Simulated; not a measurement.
# Single-point calculation, with input and output: ZrCoF6 (charge −0.1) (part 1 of 2)

System: ZrCoF6 (R-3, 8 atoms in the cell, total charge −0.1).
Method: DFT PBE+U, scalar-relativistic, plane waves, PAW, Ueff = 3.32 eV on Co d, spin-polarised.

The structure derives from an entry of the Crystallography Open Database. Figures and captions count atoms from 1; the log counts them from 0 in places.

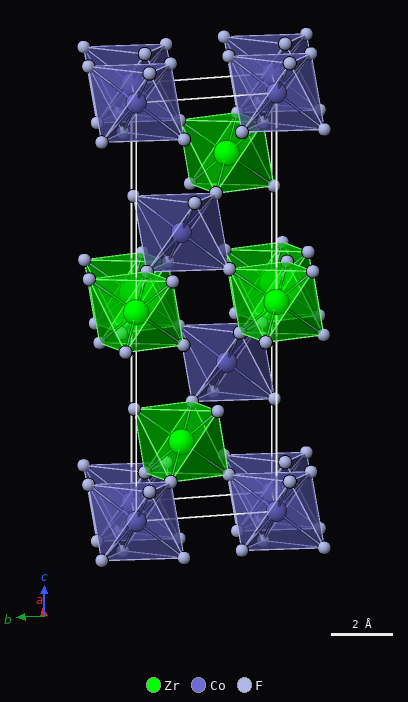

Figure 1. The structure (polyhedral view of the cell 3 times as large as that of the calculation, set on its symmetry axes, seen at an oblique angle; polyhedra are completed across the faces of the cell). An atom can appear more than once, as a periodic image.

Input:
```yaml
crystal:
  lattice:
    - [-2.733, 4.7336948571, 0.0]
    - [-5.466, 0.0, 0.0]
    - [-2.733, 1.5778982857, 4.6606666667]
  atoms:
    - { symbol: Zr, position: [0.5, 0.5, 0.5], spin: 0.01 }
    - { symbol: Co, position: [0.0, 0.0, 0.0], spin: 2.62 }
    - { symbol: F, position: [0.249, 0.832, 0.252], spin: 0.03 }
    - { symbol: F, position: [0.667, 0.249, 0.252], spin: 0.03 }
    - { symbol: F, position: [0.832, 0.667, 0.252], spin: 0.03 }
    - { symbol: F, position: [0.751, 0.168, 0.748], spin: 0.03 }
    - { symbol: F, position: [0.333, 0.751, 0.748], spin: 0.03 }
    - { symbol: F, position: [0.168, 0.333, 0.748], spin: 0.03 }
magnetization:
  spin_polarized: true
total_charge: -0.1
basis:
  ecutwfc: 420
  fft_grid_basis: typed
kpoints:
  mp_grid: { grid: [6, 6, 6] }
hamiltonian:
  xc: pbe
  hubbard: { sites: [{ species: Co, l: d, u_eff: 3.32 }] }
  pseudopotentials: { kind: paw }
scf:
  occupations: { method: gaussian, width: 0.05 }
output:
  forces: true
  stress: true
  eigenvalues: true
  bader: true
  write_density: true
  volumetric_format: npy
  populations: true
```

Run as:
```bash
dft run input.yaml --threads 2 --pin off --max-ram 4096MiB --backend cpu --events-out ev --progress --plain --runs-dir out
```

Output:
```
Zr: projections on atomic orbitals take those of the free atom [Ar 3d10] 4s2 4p6 4d2 5s2, of charge +0.00 (hamiltonian.pseudopotentials.projection_atoms); the dataset's partial waves leave at most 4.4e-6 of an orbital's norm unspanned inside its sphere
Co: projections on atomic orbitals take those of the free atom [Ne] 3s2 3p6 3d7 4s2, of charge +0.00 (hamiltonian.pseudopotentials.projection_atoms); the dataset's partial waves leave at most 1.4e-6 of an orbital's norm unspanned inside its sphere
F: projections on atomic orbitals take those of the free atom [He] 2s2 2p5, of charge +0.00 (hamiltonian.pseudopotentials.projection_atoms); the dataset's partial waves leave at most 1.6e-8 of an orbital's norm unspanned inside its sphere
Engine: dft, aarch64-unknown-linux-gnu
Pseudopotentials: kind: paw
Pseudopotential: Zr, paw, valence charge 12, recommended cutoff 420 eV (normal), Zr.paw
Pseudopotential: Co, paw, valence charge 17, recommended cutoff 420 eV (normal), Co.paw
Pseudopotential: F, paw, valence charge 7, recommended cutoff 420 eV (normal), F.paw
Functional definition: PBE
  parameter kappa = 0.804
  parameter beta = 0.06672455060314922
  exchange = pbe_x(kappa = kappa, mu = beta*pi^2/3)
  correlation = pbe_c(beta = beta)
Crystal: 8 atoms, lattice volume = 120.592 Å³
Basis set: ecut = 420 eV, 2355 PW (Γ), exchange–correlation on 80×80×80 points (8 copies of the dense FFT grid, shifted against one another)
Bands: 45, of which v1, the nominal top of the filled ones, is band 36 counted from 1 (35 counted from 0)
Symmetry: 6 space group operations
Space group: R-3 (ITA 148), of the structure as read, at distance tolerance 4.9e-5 Å
Magnetic group: BNS 148.17 (UNI 1247), of the structure as read, at distance tolerance 4.9e-5 Å
k-points: 40 of 216
Non-local potential: Zr, projectors of the file, l = 0: 3, l = 1: 2, l = 2: 2, l = 3: 2
Non-local potential: Co, projectors of the file, l = 0: 3, l = 1: 2, l = 2: 3, l = 3: 1
Non-local potential: F, projectors of the file, l = 0: 2, l = 1: 2, l = 2: 1
PAW form: soft (Blöchl's): semilocal exchange-correlation on the pseudo side does not see the compensation charge
PAW one-centre angular grid: Zr, 590 points (default); XC on 64 Gauss nodes
PAW one-centre angular grid: Co, 590 points (default); XC on 64 Gauss nodes
PAW one-centre angular grid: F, 110 points (default); XC on 64 Gauss nodes
Initial density: superposition of atomic densities (chi_scale 0.1, normalization cell, long waves kept (reshape's long-wave potential 0.01 eV rms))
Starting moments: Σ|m| = 2.81 μB on 8 of 8 sites
Initial wavefunctions: pseudopotential atomic-orbital guess
Functional: x = pbe(κ = 0.804, μ = 0.2195149727645171), c = pbe(β = 0.06672455060314922)
SCF iter   1: F=—  HF=-14186.120049 eV  |F-HF|=—  |Δ(HF+E_count)|=         —  Δρ=3.10e-1 (↑1.11e-1 ↓3.10e-1)  dr2=1.73e2  dr2_m=1.25e1  M=0.874 μB ∫|m|=0.925 μB  β_m=0.30  ethr=3.10e-3  ⟨swp⟩=6.4  Hψ=13990  notcnv=0  defer=1
preconditioner: auto → none  [metal: Δε(μ)=0.001 eV  Ē_g=15.444 eV  σ=0.050 eV  W_gap=0.01  n_scr=26 (ndim 8)  ℏωp=26.4 eV  f_vac=0.183  D(μ)=21.45/eV (n_scr^D=344)  sad-step TF]
SCF iter   2: F=—  HF=-14165.478580 eV  |F-HF|=—  |Δ(HF+E_count)|=    2.06e1  Δρ=8.31e-2 (↑3.64e-2 ↓8.31e-2)  dr2=3.96e0  dr2_m=2.07e0  M=2.900 μB ∫|m|=2.923 μB  β_m=0.30  ethr=3.10e-3  ⟨swp⟩=3.9  Hψ=9223  notcnv=0  defer=160
SCF iter   3: F=—  HF=-14164.411426 eV  |F-HF|=—  |Δ(HF+E_count)|=    1.07e0  Δρ=5.28e-2 (↑2.56e-2 ↓5.28e-2)  dr2=1.10e0  dr2_m=1.19e0  M=2.900 μB ∫|m|=2.919 μB  β_m=0.30  ethr=3.10e-3  ⟨swp⟩=2.5  Hψ=7650  notcnv=0  defer=272
SCF iter   4: F=—  HF=-14164.732699 eV  |F-HF|=—  |Δ(HF+E_count)|=   3.21e-1  Δρ=3.84e-2 (↑2.44e-2 ↓3.84e-2)  dr2=1.66e-1  dr2_m=9.56e-1  M=2.900 μB ∫|m|=2.928 μB  β_m=0.30  ethr=1.54e-3  ⟨swp⟩=3.0  Hψ=7748  notcnv=0  defer=275
SCF iter   5: F=—  HF=-14165.372753 eV  |F-HF|=—  |Δ(HF+E_count)|=   6.40e-1  Δρ=3.15e-2 (↑1.56e-2 ↓3.15e-2)  dr2=1.40e-1  dr2_m=5.44e-1  M=2.900 μB ∫|m|=2.933 μB  β_m=0.30  ethr=2.34e-4  ⟨swp⟩=2.2  Hψ=4130  notcnv=0  defer=277
SCF iter   6: F=—  HF=-14165.875538 eV  |F-HF|=—  |Δ(HF+E_count)|=   5.03e-1  Δρ=1.98e-2 (↑1.54e-2 ↓1.98e-2)  dr2=7.04e-2  dr2_m=3.11e-1  M=2.900 μB ∫|m|=2.937 μB  β_m=0.30  ethr=1.96e-4  ⟨swp⟩=2.3  Hψ=7073  notcnv=0  defer=283
Mixer restart at iter 6: flushing history
spin-set hold released at iteration 6 (site moments contracting): the magnetisation degrees of freedom join the quasi-Newton model from the next iteration; the mixer history was flushed
SCF iter   7: F=—  HF=-14166.064101 eV  |F-HF|=—  |Δ(HF+E_count)|=   1.89e-1  Δρ=1.28e-2 (↑1.28e-2 ↓1.24e-2)  dr2=1.44e-2  dr2_m=1.62e-1  M=2.900 μB ∫|m|=2.936 μB  β_m=0.63  ethr=9.91e-5  ⟨swp⟩=2.1  Hψ=6888  notcnv=0  defer=280
SCF iter   8: F=—  HF=-14166.336944 eV  |F-HF|=—  |Δ(HF+E_count)|=   2.73e-1  Δρ=9.44e-3 (↑6.01e-3 ↓9.44e-3)  dr2=1.83e-1  dr2_m=5.12e-3  M=2.900 μB ∫|m|=2.950 μB  β_m=0.49  ethr=2.03e-5  ⟨swp⟩=2.5  Hψ=7351  notcnv=0  defer=280
SCF iter   9: F=—  HF=-14166.288600 eV  |F-HF|=—  |Δ(HF+E_count)|=   4.83e-2  Δρ=1.55e-3 (↑5.98e-4 ↓1.55e-3)  dr2=5.56e-4  dr2_m=1.07e-3  M=2.900 μB ∫|m|=2.939 μB  β_m=0.74  ethr=2.03e-5  ⟨swp⟩=2.9  Hψ=7812  notcnv=0  defer=280
SCF iter  10: F=—  HF=-14166.292288 eV  |F-HF|=—  |Δ(HF+E_count)|=   3.69e-3  Δρ=1.17e-3 (↑6.74e-4 ↓1.17e-3)  dr2=2.36e-3  dr2_m=3.49e-4  M=2.900 μB ∫|m|=2.939 μB  β_m=0.80  ethr=7.82e-7  ⟨swp⟩=2.0  Hψ=6994  notcnv=0  defer=273
SCF iter  11: F=—  HF=-14166.293600 eV  |F-HF|=—  |Δ(HF+E_count)|=   1.31e-3  Δρ=8.89e-4 (↑7.95e-4 ↓8.89e-4)  dr2=2.27e-3  dr2_m=7.01e-5  M=2.900 μB ∫|m|=2.938 μB  β_m=0.67  ethr=7.82e-7  ⟨swp⟩=2.1  Hψ=6594  notcnv=0  defer=273
SCF iter  12: F=—  HF=-14166.293368 eV  |F-HF|=—  |Δ(HF+E_count)|=   2.32e-4  Δρ=1.54e-4 (↑1.54e-4 ↓1.46e-4)  dr2=7.04e-5  dr2_m=1.10e-5  M=2.900 μB ∫|m|=2.938 μB  β_m=0.66  ethr=7.82e-7  ⟨swp⟩=2.0  Hψ=6136  notcnv=0  defer=273
SCF iter  13: F=—  HF=-14166.293365 eV  |F-HF|=—  |Δ(HF+E_count)|=   3.03e-6  Δρ=6.04e-5 (↑6.04e-5 ↓3.88e-5)  dr2=2.85e-6  dr2_m=1.77e-6  M=2.900 μB ∫|m|=2.938 μB  β_m=0.70  ethr=9.90e-8  ⟨swp⟩=2.0  Hψ=6133  notcnv=0  defer=273
SCF iter  14: F=—  HF=-14166.293366 eV  |F-HF|=—  |Δ(HF+E_count)|=   1.64e-6  Δρ=1.92e-5 (↑1.70e-5 ↓1.92e-5)  dr2=1.32e-7  dr2_m=2.59e-7  M=2.900 μB ∫|m|=2.938 μB  β_m=0.85  ethr=4.01e-9  ⟨swp⟩=2.0  Hψ=5533  notcnv=0  defer=273
SCF iter  15: F=-14166.293367 eV  HF=-14166.293367 eV  |F-HF|=7.05e-8  |Δ(HF+E_count)|=   7.31e-7  Δρ=6.62e-6 (↑2.81e-6 ↓6.62e-6)  dr2=1.17e-8  dr2_m=1.63e-8  M=2.900 μB ∫|m|=2.938 μB  ethr=1.41e-10  ⟨swp⟩=12.0  Hψ=17633  notcnv=0
SCF 1 converged in 15 iterations: F = -14166.293367 eV  dr2 = 1.17e-8
  greatest PAW one-centre occupation: 1.004 electrons in one spin orbital (limit 2), on the Co atom at site 1 (counted from 0), in its partial waves of l = 1
Symmetry: 2 space group operations
k-points: 112 of 216
Initial density: read from a saved state, or passed on in memory by an earlier SCF of this step, an earlier step, the calling program or the single point that the run made first
Starting moments: Σ|m| = 2.81 μB on 8 of 8 sites; this step starts from the density that it was given
Initial wavefunctions: those read from a saved state, or passed on in memory by an earlier step or the calling program
iter 1 solved again at ethr=1.64e-11 eV; its pass at ethr=1.41e-6 eV (dr2=1.17e-8 eV) is discarded
SCF iter   1: F=—  HF=-14166.293367 eV  |F-HF|=—  |Δ(HF+E_count)|=         —  Δρ=6.62e-6 (↑2.81e-6 ↓6.62e-6)  dr2=1.17e-8  dr2_m=1.63e-8  M=2.900 μB ∫|m|=2.938 μB  ethr=1.64e-11  ⟨swp⟩=1.0  Hψ=43732  notcnv=0
preconditioner: auto → Resta (q_TF=auto, 2.498 Å⁻¹)  ε∞=3.7  [insulator: Δε(μ)=0.056 eV  Ē_g=16.186 eV  σ=0.050 eV  W_gap=0.56  n_scr=26 (ndim 8)  ℏωp=26.4 eV  f_vac=0.269  D(μ)=2.30/eV (n_scr^D=14)  ε∞_Penn≈3.7]
spin=Collinear: Resta preconditioning applied to the charge; magnetization (m = ρ↑ − ρ↓) channel mixes plain (no charge-response kernel on spin).
SCF iter   2: F=—  HF=-14166.293367 eV  |F-HF|=—  |Δ(HF+E_count)|=   4.96e-8  Δρ=2.54e-5 (↑1.61e-5 ↓2.54e-5)  dr2=1.13e-6  dr2_m=5.87e-8  M=2.900 μB ∫|m|=2.939 μB  ethr=1.41e-6  ⟨swp⟩=1.0  Hψ=28113  notcnv=0
SCF iter   3: F=-14166.293367 eV  HF=-14166.293367 eV  |F-HF|=9.43e-9  |Δ(HF+E_count)|=   4.70e-7  Δρ=2.17e-6 (↑2.00e-6 ↓2.17e-6)  dr2=1.09e-8  dr2_m=6.63e-10  M=2.900 μB ∫|m|=2.939 μB  ethr=1.41e-10  ⟨swp⟩=2.0  Hψ=28661  notcnv=0
an SCF along what the orbitals of the run's state read of its open shells (or to have them read: on a GPU, or by another smearing), with 4 of the crystal's symmetry operations given up (112 k-points in place of 40), reached no lower state that the run goes on to. This is no proof of a minimum
SCF converged after 15 iterations
Magnetization: 2.9000 μB (37.0000 up, 34.1000 down)
Absolute magnetization: 2.9367 μB (∫|ρ↑−ρ↓|, with the PAW one-centre terms)
Spin contamination: 0.0090 ħ² per cell (⟨S²⟩ above its minimum at these occupations)
Per-site moments (μB) at R_I (Å): [(0.006959750463317841, 0.8285065163128817), (2.5400162721950634, 0.8319378927434325), (0.025178460903025984, 0.8285065163128819), (0.025178460903025682, 0.8285065163128821), (0.02517846090302584, 0.8285065163128819), (0.025178460903025755, 0.8285065163128821), (0.02517846090302571, 0.8285065163128817), (0.025178460903025873, 0.8285065163128817)]
Free energy (F): -14166.293367 eV
Harris-Foulkes:  -14166.293367 eV  (|F-HF|=7.05e-8)
Internal energy: -14166.290498 eV  (E = F + TS)
E sigma→0 (E₀):  -14166.291933 eV
Entropy (-TS):   -0.002869 eV (-0.359 meV/atom)
Fermi energy:    6.611444 eV
```

Timing: the run behind this (8 atoms in its input) took 5.2 min of wall time on 2 threads of Arm Neoverse N1, with a peak memory of 2.8 GiB. The host was shared, and the program was a development build.
